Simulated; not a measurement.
# Geometry relaxation of Si2H7F

- system: Si2H7F
- method: RKS PBE0-D4/def2-TZVP

The geometry is a transition state displaced along its imaginary mode. The reaction was set up to form Si1–Si7 and F2–H6 and to break Si1–F2 and H6–Si7 (atoms counted from 1 in the order of the input); sticks are drawn by distance alone. Figures and captions count atoms from 1; the log counts them from 0 in places.

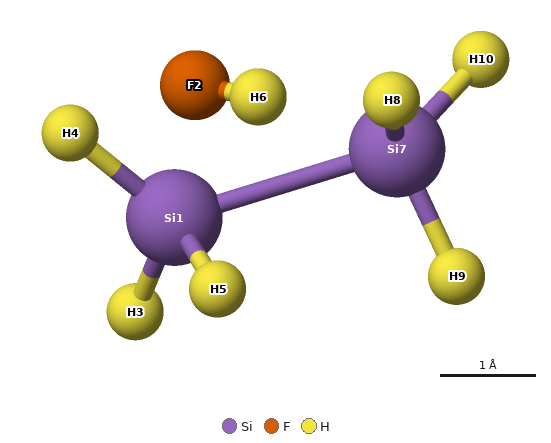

Figure 1. The starting structure (ball-and-stick view, seen at a tilt; atoms are numbered from 1 in the order of the input). Bond lengths as drawn: F–H 0.79 Å, H–Si 1.45 to 1.51 Å and Si–Si 2.46 Å.

Input file:
```yaml
crystal:
  periodic: [false, false, false]
  atoms:
    - {symbol: Si, position_ang: [-0.905066, 0.280540, -0.727019]}
    - {symbol: F, position_ang: [0.559804, 1.850569, -0.444881]}
    - {symbol: H, position_ang: [-0.594270, 0.399591, -2.181293]}
    - {symbol: H, position_ang: [-1.892249, 1.272590, -0.236871]}
    - {symbol: H, position_ang: [-1.478641, -1.038289, -0.517465]}
    - {symbol: H, position_ang: [0.729917, 1.176674, -0.065877]}
    - {symbol: Si, position_ang: [0.729652, -0.723415, 0.809912]}
    - {symbol: H, position_ang: [-0.218297, -1.043391, 1.905021]}
    - {symbol: H, position_ang: [1.057682, -1.918463, 0.000344]}
    - {symbol: H, position_ang: [2.011468, -0.256406, 1.458027]}
basis:
  gaussian: {orbitals: def2-TZVP}
hamiltonian: {xc: pbe0, dispersion: d4}
relax: {f_tol: 0.005, max_steps: 200}
```

Run on 4 threads of Oxide Virtual Turin-like, 27 GiB of memory available, shared host.

Command:
```bash
dft run in.yaml --threads 4 --pin off --events-out ev --progress --plain --max-ram 9574MiB
```

The program's output:
```
Functional definition: PBE0
  name "PBE0"
  cite "Adamo & Barone, J. Chem. Phys. 110, 6158 (1999) doi:10.1063/1.478522"
  cite "Perdew, Burke & Ernzerhof, Phys. Rev. Lett. 77, 3865 (1996) doi:10.1103/PhysRevLett.77.3865"
  parent pbe
  parameter a = 0.25
  parameter kappa = 0.804
  parameter beta = 0.06672455060314922
  exchange = (1 - a)*pbe_x(kappa = kappa, mu = beta*pi^2/3) + a*exact_x
  correlation = pbe_c(beta = beta)
1000 factors; their error is unknown
mean field evaluation 1: about -18574.4120 eV, gradient 3.1e1 eV
mean field evaluation 2: about -18573.9502 eV, gradient 3.9e1 eV
mean field evaluation 4: about -18575.8436 eV, gradient 9.1e-1 eV
mean field evaluation 8: about -18575.9191 eV, gradient 2.6e-1 eV
mean field -18575.91915920 eV, -682.6524378902 hartree, gradient 5.7e-5 eV, S^2 0.000000; 0 other end points of the search recorded, 0 dependent functions left out
the calculation of the forces begins
reference -18575.91919291 eV, -682.6524391293 hartree; 22, 22 occupied and 125, 125 virtual orbitals, 1000 factors
relax step   1: F+E_penalty+E_count = -18576.06829909 eV  Δ(F+E_penalty+E_count) = +0.000e0 eV  max|allowed force component| = 1.333e1 eV/Å  Δτ_max = 0.0000 Å  (24 SCF iters, accepted)
these checks for a lower state are left out or cut short: starts, cluster_reference, orbital_swaps, neighbouring_geometries, increment
1000 factors; their error is unknown
mean field evaluation 16: about -18576.9101 eV, gradient 1.5e1 eV
mean field -18577.31376605 eV, -682.7036887468 hartree, gradient 1.2e-5 eV, S^2 0.000000; 0 other end points of the search recorded, 0 dependent functions left out
[... from here on the field's lines of each further geometry are left out, up to the last ...]
relax step   2: F+E_penalty+E_count = -18577.46152197 eV  Δ(F+E_penalty+E_count) = -1.393e0 eV  max|allowed force component| = 1.381e0 eV/Å  Δτ_max = 0.1945 Å  (28 SCF iters, accepted)
relax step   3: F+E_penalty+E_count = -18577.65619318 eV  Δ(F+E_penalty+E_count) = -1.947e-1 eV  max|allowed force component| = 6.944e-1 eV/Å  Δτ_max = 0.2000 Å  (27 SCF iters, accepted)
relax step   4: F+E_penalty+E_count = -18577.95118818 eV  Δ(F+E_penalty+E_count) = -2.950e-1 eV  max|allowed force component| = 6.925e-1 eV/Å  Δτ_max = 0.1955 Å  (28 SCF iters, accepted)
relax step   5: F+E_penalty+E_count = -18578.15053969 eV  Δ(F+E_penalty+E_count) = -1.994e-1 eV  max|allowed force component| = 3.737e-1 eV/Å  Δτ_max = 0.1940 Å  (26 SCF iters, accepted)
relax step   6: F+E_penalty+E_count = -18578.22456079 eV  Δ(F+E_penalty+E_count) = -7.402e-2 eV  max|allowed force component| = 2.160e-1 eV/Å  Δτ_max = 0.1951 Å  (27 SCF iters, accepted)
relax step   7: F+E_penalty+E_count = -18578.24276728 eV  Δ(F+E_penalty+E_count) = -1.821e-2 eV  max|allowed force component| = 4.279e-1 eV/Å  Δτ_max = 0.1841 Å  (28 SCF iters, accepted)
relax step   8: F+E_penalty+E_count = -18578.25059278 eV  Δ(F+E_penalty+E_count) = -7.826e-3 eV  max|allowed force component| = 9.897e-2 eV/Å  Δτ_max = 0.2000 Å  (28 SCF iters, accepted)
relax step   9: F+E_penalty+E_count = -18578.17496972 eV  Δ(F+E_penalty+E_count) = +7.562e-2 eV  max|allowed force component| = 6.355e-1 eV/Å  Δτ_max = 0.1352 Å  (28 SCF iters, rejected (line search))
relax step  10: F+E_penalty+E_count = -18578.25241602 eV  Δ(F+E_penalty+E_count) = -1.823e-3 eV  max|allowed force component| = 3.548e-2 eV/Å  Δτ_max = 0.0659 Å  (29 SCF iters, accepted)
relax step  11: F+E_penalty+E_count = -18578.25180372 eV  Δ(F+E_penalty+E_count) = +6.123e-4 eV  max|allowed force component| = 2.284e-1 eV/Å  Δτ_max = 0.0675 Å  (28 SCF iters, rejected (line search))
relax step  12: F+E_penalty+E_count = -18578.25298096 eV  Δ(F+E_penalty+E_count) = -5.649e-4 eV  max|allowed force component| = 2.012e-2 eV/Å  Δτ_max = 0.0338 Å  (28 SCF iters, accepted)
relax step  13: F+E_penalty+E_count = -18578.25313469 eV  Δ(F+E_penalty+E_count) = -1.537e-4 eV  max|allowed force component| = 6.713e-3 eV/Å  Δτ_max = 0.0225 Å  (28 SCF iters, accepted)
relax step  14: F+E_penalty+E_count = -18578.25315469 eV  Δ(F+E_penalty+E_count) = -2.000e-5 eV  max|allowed force component| = 1.320e-3 eV/Å  Δτ_max = 0.0084 Å  (21 SCF iters, accepted)
the calculation of the forces begins
reference -18578.11542014 eV, -682.7331489913 hartree; 22, 22 occupied and 125, 125 virtual orbitals, 1000 factors
relax step  15: F+E_penalty+E_count = -18578.25316083 eV  Δ(F+E_penalty+E_count) = -6.141e-6 eV  max|allowed force component| = 1.879e-3 eV/Å  Δτ_max = 0.0070 Å  (22 SCF iters, accepted)
1000 factors; their error is unknown
mean field evaluation 128: about -18578.1154 eV, gradient 5.4e-5 eV
```

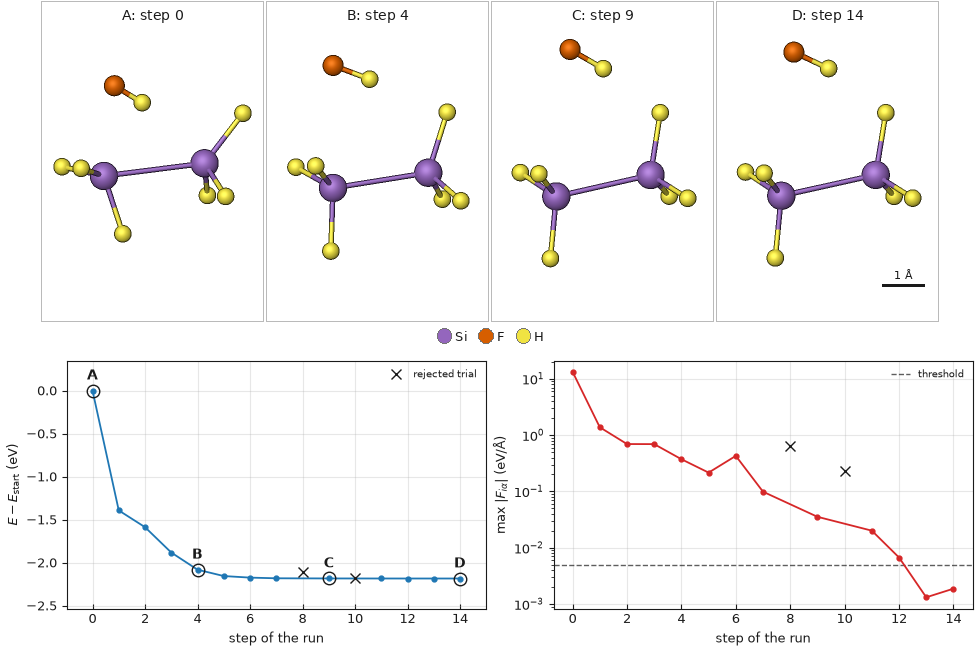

Figure 2. Frames of the relaxation (ball-and-stick view, seen at a tilt) above the curves, on which the letters mark them (the first geometry is step 0 here and step 1 in the log).

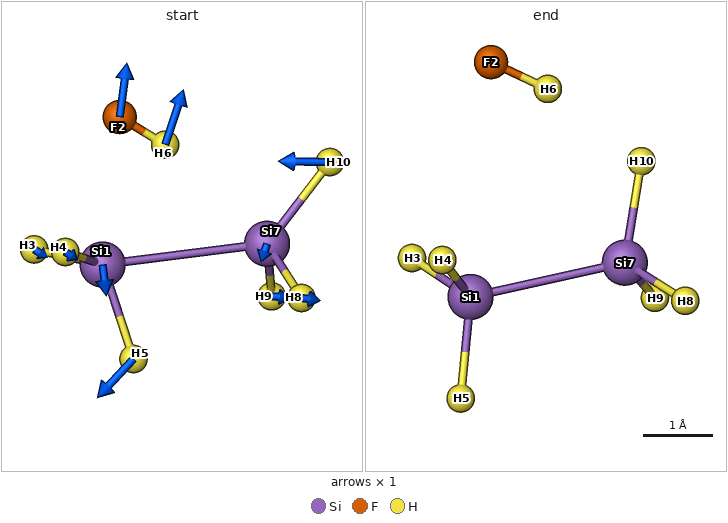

Figure 3. Before (left) and after (right) the relaxation, at one scale (ball-and-stick view, seen at a tilt). The blue arrows give the displacements, at true length. After 14 geometry steps the energy has fallen by 2.185 eV. The largest force component goes from 13 to 0.0019 eV/Å. The line search rejected the trial steps at points 8, 10 (counted from 0) and went back. The largest move after the best rigid fit is that of H6, 0.86 Å. By element the largest moves are H 0.86 Å, F 0.81 Å, Si 0.48 Å. Among the contacts that change: F2–H6 0.792 → 0.927 Å, Si1–Si7 2.458 → 2.342 Å, Si1–H5 1.453 → 1.488 Å, Si7–H10 1.510 → 1.499 Å. Among the angles that change: H5–Si1–Si7 78.6° → 107.8°, Si1–Si7–H10 134.9° → 111.5°, Si1–Si7–H8 97.2° → 111.4°. (Atoms are counted from 1 in the order of the input.)

```
mean field -18578.11538608 eV, -682.7331477396 hartree, gradient 1.7e-5 eV, S^2 0.000000; 1 other end points of the search recorded, 0 dependent functions left out
the calculation of the forces begins
reference -18578.11542014 eV, -682.7331489913 hartree; 22, 22 occupied and 125, 125 virtual orbitals, 1000 factors
Total energy: -18578.25319489 eV, -682.7382121200 hartree
Atom 0 at    -1.160538    -0.134557    -0.714920 Å, force     0.001644     0.000212    -0.000070 eV/Å
Atom 1 at     1.108006     2.423755    -0.360006 Å, force     0.000402    -0.000842     0.001106 eV/Å
Atom 2 at    -0.575474     0.200165    -2.037140 Å, force    -0.000110     0.000016    -0.000878 eV/Å
Atom 3 at    -1.844133     1.051507    -0.141529 Å, force    -0.000531     0.000020     0.000408 eV/Å
Atom 4 at    -2.147070    -1.235893    -0.880468 Å, force     0.000191    -0.000229     0.000373 eV/Å
Atom 5 at     1.369528     1.697359     0.152669 Å, force    -0.000529     0.000993    -0.001141 eV/Å
Atom 6 at     0.512530    -0.884016     0.741773 Å, force    -0.001879    -0.000370    -0.000129 eV/Å
Atom 7 at    -0.042959    -1.226782     2.076635 Å, force     0.000806     0.000328    -0.000030 eV/Å
Atom 8 at     1.228175    -2.062618     0.188034 Å, force    -0.000151     0.000534     0.000191 eV/Å
Atom 9 at     1.551935     0.171080     0.974849 Å, force     0.000156    -0.000662     0.000172 eV/Å
Dipole moment:    -0.006273    -0.378109     0.169567 e Å
```

Trajectory as extended XYZ (Å, eV, eV/Å), 15 frames, from step=1 to step=15:
```
10
Properties=species:S:1:pos:R:3:forces:R:3 step=1 energy=-18576.06830
Si   -0.9051    0.2805   -0.7270   -0.2438  -0.8913   0.0630
F     0.5598    1.8506   -0.4449   -2.3021  13.3328  -6.8836
H    -0.5943    0.3996   -2.1813    0.0460   0.0186   0.2690
H    -1.8922    1.2726   -0.2369    0.1453  -0.0175   0.0291
H    -1.4786   -1.0383   -0.5175   -0.7645  -0.7369  -0.1812
H     0.7299    1.1767   -0.0659    3.6811 -11.0142   6.7582
Si    0.7297   -0.7234    0.8099   -0.3606  -0.5268   0.0687
H    -0.2183   -1.0434    1.9050    0.0431  -0.1729   0.0953
H     1.0577   -1.9185    0.0003    0.0434  -0.2033   0.0792
H     2.0115   -0.2564    1.4580   -0.2879   0.2115  -0.2977
10
Properties=species:S:1:pos:R:3:forces:R:3 step=2 energy=-18577.46152
Si   -0.8854    0.2360   -0.6965   -0.4042  -0.7724   0.0206
F     0.5582    2.0256   -0.5298    0.2723   1.3809  -0.4267
H    -0.5725    0.3865   -2.1414    0.1328  -0.0363   0.1746
H    -1.8560    1.2506   -0.2188    0.1587  -0.0426   0.1103
H    -1.5669   -1.0775   -0.5600   -0.3544  -0.2119  -0.1451
H     0.8289    1.2819   -0.0414    0.5270  -0.2834   0.4647
Si    0.6932   -0.7936    0.8187   -0.1230   0.1701  -0.1260
H    -0.2211   -1.1074    1.9416    0.0430  -0.1463   0.0736
H     1.0619   -1.9875    0.0246    0.0282  -0.1437   0.0858
H     1.9597   -0.2145    1.4028   -0.2804   0.0857  -0.2318
10
Properties=species:S:1:pos:R:3:forces:R:3 step=3 energy=-18577.65619
Si   -0.8883    0.1812   -0.7020   -0.5296  -0.6944   0.1038
F     0.5544    2.0780   -0.5866    0.5321   0.5770   0.0714
H    -0.4695    0.3133   -2.1202   -0.0297   0.1208   0.1479
H    -1.7060    1.2642   -0.0872    0.0001  -0.1837  -0.2286
H    -1.6866   -1.0829   -0.6462   -0.1856   0.0275  -0.0404
H     0.7791    1.3811    0.0024    0.2988   0.3497   0.0043
Si    0.6672   -0.7911    0.7980   -0.1459  -0.3014  -0.0309
H    -0.1925   -1.1868    1.9399    0.0377   0.0607   0.1324
H     1.0374   -2.0330    0.0770    0.1923  -0.0284  -0.0008
H     1.9047   -0.1239    1.3248   -0.1701   0.0723  -0.1592
10
Properties=species:S:1:pos:R:3:forces:R:3 step=4 energy=-18577.95119
Si   -0.9317    0.1082   -0.6862   -0.4797  -0.6075  -0.0009
F     0.6582    2.1852   -0.5953    0.4550  -0.2752   0.5942
H    -0.4554    0.2956   -2.0789   -0.0387   0.1005   0.1050
H    -1.7280    1.2177   -0.0958    0.1041  -0.0572  -0.1423
H    -1.8174   -1.1065   -0.6943   -0.0298   0.1409  -0.0675
H     0.9001    1.5299    0.0401    0.0039   0.6925  -0.4921
Si    0.6275   -0.8505    0.7840   -0.0534  -0.1130   0.0232
H    -0.1712   -1.2260    1.9821    0.0991   0.0243   0.0373
H     1.0942   -2.0921    0.1079    0.0841   0.0683   0.0537
H     1.8238   -0.0616    1.2363   -0.1446   0.0265  -0.1108
10
Properties=species:S:1:pos:R:3:forces:R:3 step=5 energy=-18578.15054
Si   -1.0106   -0.0062   -0.6924   -0.3737  -0.1724  -0.0760
F     0.7815    2.2948   -0.5383    0.2203  -0.2293   0.3118
H    -0.4714    0.2778   -2.0494   -0.0367  -0.0345   0.1083
H    -1.7031    1.1784   -0.1134    0.0278  -0.1149  -0.0715
H    -1.9874   -1.1477   -0.7783    0.1061   0.2151  -0.0429
H     1.0461    1.6328    0.0644    0.0142   0.3571  -0.2292
Si    0.5787   -0.8848    0.7751    0.1699  -0.1576   0.1280
H    -0.1189   -1.2588    2.0433    0.1140   0.0416  -0.1079
H     1.1564   -2.1116    0.1441   -0.0036   0.1424   0.1159
H     1.7286    0.0254    1.1449   -0.2383  -0.0475  -0.1365
10
Properties=species:S:1:pos:R:3:forces:R:3 step=6 energy=-18578.22456
Si   -1.0830   -0.0662   -0.6996   -0.1109  -0.0505  -0.0990
F     0.8684    2.3166   -0.4660    0.1488  -0.1314   0.1782
H    -0.5011    0.2527   -2.0321   -0.0465  -0.0796   0.0747
H    -1.7420    1.1429   -0.1387    0.0012  -0.0970   0.0152
H    -2.0864   -1.1680   -0.8338    0.0499   0.1230  -0.0367
H     1.2269    1.6851    0.1157   -0.0457   0.1624  -0.1338
Si    0.5449   -0.9040    0.7580    0.1805   0.0284   0.1177
H    -0.0757   -1.2623    2.0712    0.1089   0.0452  -0.1352
H     1.2150   -2.1123    0.1805   -0.0701   0.1784   0.0857
H     1.6329    0.1155    1.0446   -0.2160  -0.1789  -0.0668
10
Properties=species:S:1:pos:R:3:forces:R:3 step=7 energy=-18578.24277
Si   -1.1367   -0.1115   -0.7168   -0.0379  -0.0143   0.0308
F     1.0231    2.3909   -0.3995    0.1751  -0.4279   0.3494
H    -0.5361    0.1909   -2.0426   -0.0409   0.0355   0.0525
H    -1.7811    1.0914   -0.1188    0.0184  -0.0801  -0.1017
H    -2.1484   -1.1950   -0.8819    0.0334   0.0600   0.0239
H     1.2986    1.6864    0.1545   -0.1494   0.4275  -0.3398
Si    0.5206   -0.8882    0.7439    0.1264  -0.0377   0.0880
H    -0.0382   -1.2560    2.0771    0.0260   0.0885  -0.0759
H     1.2267   -2.0830    0.1987   -0.0064   0.1094  -0.0038
H     1.5716    0.1740    0.9855   -0.1446  -0.1610  -0.0233
10
Properties=species:S:1:pos:R:3:forces:R:3 step=8 energy=-18578.25059
Si   -1.1842   -0.1523   -0.7162    0.0498   0.0158   0.0135
F     1.1956    2.4710   -0.3376    0.0230  -0.0990   0.0618
H    -0.6050    0.1857   -2.0398    0.0018   0.0020  -0.0112
H    -1.8849    1.0284   -0.1507    0.0145  -0.0088   0.0105
H    -2.1497   -1.2683   -0.8719   -0.0620  -0.0383  -0.0244
H     1.4229    1.7242    0.1652   -0.0395   0.0869  -0.0662
Si    0.4995   -0.8873    0.7350   -0.0428   0.0738  -0.0370
H    -0.0465   -1.2286    2.0696   -0.0295  -0.0248   0.0646
H     1.2321   -2.0530    0.1870    0.0161  -0.0616  -0.0370
H     1.5202    0.1801    0.9593    0.0687   0.0540   0.0255
10
Properties=species:S:1:pos:R:3:forces:R:3 step=9 energy=-18578.17497 accepted=F
Si   -1.1620   -0.2063   -0.7329   -0.1618   0.4410   0.0945
F     1.1207    2.4343   -0.3470   -0.0841   0.2609  -0.1806
H    -0.5846    0.1767   -2.0466    0.0465  -0.0359   0.0258
H    -1.7748    0.9848   -0.0957   -0.1651   0.0906  -0.1188
H    -2.2381   -1.2209   -0.9625    0.2761  -0.0372   0.1689
H     1.3842    1.7053    0.1501    0.0862  -0.2307   0.1675
Si    0.5206   -0.8312    0.7698   -0.0654  -0.6355  -0.1571
H    -0.0275   -1.2184    2.1031    0.0489   0.1112  -0.1000
H     1.1733   -2.0253    0.1595    0.1711   0.0597   0.1789
H     1.5883    0.2010    1.0022   -0.1523  -0.0243  -0.0791
10
Properties=species:S:1:pos:R:3:forces:R:3 step=10 energy=-18578.25242
Si   -1.1706   -0.1456   -0.7151    0.0002   0.0161  -0.0088
F     1.1651    2.4595   -0.3401   -0.0230   0.0309  -0.0317
H    -0.5874    0.1915   -2.0383   -0.0012  -0.0030   0.0052
H    -1.8566    1.0413   -0.1446    0.0064  -0.0064   0.0016
H    -2.1548   -1.2484   -0.8786   -0.0034  -0.0062  -0.0019
H     1.3679    1.6959    0.1427    0.0222  -0.0355   0.0349
Si    0.5081   -0.8843    0.7400    0.0141   0.0013   0.0102
H    -0.0437   -1.2312    2.0754   -0.0001   0.0081  -0.0016
H     1.2325   -2.0589    0.1884   -0.0038   0.0078  -0.0059
H     1.5395    0.1803    0.9702   -0.0114  -0.0132  -0.0021
10
Properties=species:S:1:pos:R:3:forces:R:3 step=11 energy=-18578.25180 accepted=F
Si   -1.1649   -0.1414   -0.7169   -0.0112   0.0348  -0.0010
F     1.1126    2.4217   -0.3593    0.0946  -0.2264   0.1691
H    -0.5819    0.1941   -2.0404   -0.0021  -0.0032   0.0077
H    -1.8451    1.0459   -0.1407   -0.0038  -0.0046  -0.0108
H    -2.1564   -1.2393   -0.8831    0.0224   0.0033   0.0112
H     1.3910    1.7023    0.1641   -0.1022   0.2284  -0.1752
Si    0.5115   -0.8789    0.7411    0.0011  -0.0369  -0.0004
H    -0.0437   -1.2276    2.0757    0.0116   0.0107  -0.0135
H     1.2281   -2.0565    0.1842    0.0056   0.0149   0.0142
H     1.5488    0.1797    0.9753   -0.0160  -0.0210  -0.0013
10
Properties=species:S:1:pos:R:3:forces:R:3 step=12 energy=-18578.25298
Si   -1.1667   -0.1407   -0.7153   -0.0014   0.0086  -0.0061
F     1.1389    2.4404   -0.3494   -0.0127   0.0191  -0.0188
H    -0.5837    0.1954   -2.0384    0.0002  -0.0019   0.0035
H    -1.8524    1.0455   -0.1437    0.0034  -0.0029   0.0016
H    -2.1516   -1.2434   -0.8793    0.0003  -0.0023  -0.0001
H     1.3736    1.6959    0.1492    0.0105  -0.0201   0.0189
Si    0.5098   -0.8833    0.7406    0.0079   0.0035   0.0046
H    -0.0436   -1.2290    2.0756    0.0004   0.0029  -0.0011
H     1.2315   -2.0584    0.1872   -0.0021   0.0028  -0.0018
H     1.5441    0.1776    0.9733   -0.0064  -0.0095  -0.0008
10
Properties=species:S:1:pos:R:3:forces:R:3 step=13 energy=-18578.25313
Si   -1.1638   -0.1372   -0.7150    0.0013   0.0004  -0.0005
F     1.1220    2.4294   -0.3594   -0.0039   0.0051  -0.0041
H    -0.5792    0.2007   -2.0367   -0.0004   0.0000  -0.0002
H    -1.8503    1.0465   -0.1403   -0.0001   0.0012   0.0000
H    -2.1478   -1.2406   -0.8819    0.0003   0.0003  -0.0001
H     1.3753    1.7001    0.1530    0.0018  -0.0067   0.0037
Si    0.5106   -0.8837    0.7413    0.0010  -0.0023   0.0027
H    -0.0436   -1.2273    2.0765   -0.0010  -0.0001  -0.0005
H     1.2287   -2.0609    0.1879   -0.0010  -0.0002  -0.0010
H     1.5481    0.1729    0.9746    0.0019   0.0023   0.0000
10
Properties=species:S:1:pos:R:3:forces:R:3 step=14 energy=-18578.25315
Si   -1.1618   -0.1359   -0.7149    0.0013   0.0002   0.0008
F     1.1139    2.4275   -0.3595   -0.0007  -0.0004  -0.0001
H    -0.5770    0.1999   -2.0370    0.0003  -0.0001  -0.0008
H    -1.8460    1.0495   -0.1410   -0.0008   0.0004   0.0003
H    -2.1477   -1.2378   -0.8809   -0.0002  -0.0002   0.0000
H     1.3724    1.6992    0.1519   -0.0003  -0.0008   0.0003
Si    0.5116   -0.8844    0.7418   -0.0007   0.0010  -0.0011
H    -0.0435   -1.2277    2.0767    0.0003   0.0002  -0.0002
H     1.2284   -2.0622    0.1879   -0.0002   0.0001   0.0003
H     1.5497    0.1719    0.9748    0.0009  -0.0005   0.0005
10
Properties=species:S:1:pos:R:3:forces:R:3 step=15 energy=-18578.25316
Si   -1.1605   -0.1346   -0.7149    0.0016   0.0002  -0.0001
F     1.1080    2.4238   -0.3600    0.0004  -0.0008   0.0011
H    -0.5755    0.2002   -2.0371   -0.0001   0.0000  -0.0009
H    -1.8441    1.0515   -0.1415   -0.0005   0.0000   0.0004
H    -2.1471   -1.2359   -0.8805    0.0002  -0.0002   0.0004
H     1.3695    1.6974    0.1527   -0.0005   0.0010  -0.0011
Si    0.5125   -0.8840    0.7418   -0.0019  -0.0004  -0.0001
H    -0.0430   -1.2268    2.0766    0.0008   0.0003   0.0000
H     1.2282   -2.0626    0.1880   -0.0002   0.0005   0.0002
H     1.5519    0.1711    0.9748    0.0002  -0.0007   0.0002
```

Summary:

| quantity | value |
| --- | --- |
| outcome | converged |
| total energy | −18578.2532 eV |
| mean-field energy | −18578.1154 eV |
| dispersion energy | −0.1378 eV |
| SCF solution under orbital rotations | stable |
| largest force (length of the vector) at the end | 0.002 eV/Å |
| dipole moment | 1.99 D |
| wall time | 15 s (CPU time 47 s) |
| peak memory | 0.32 GiB |
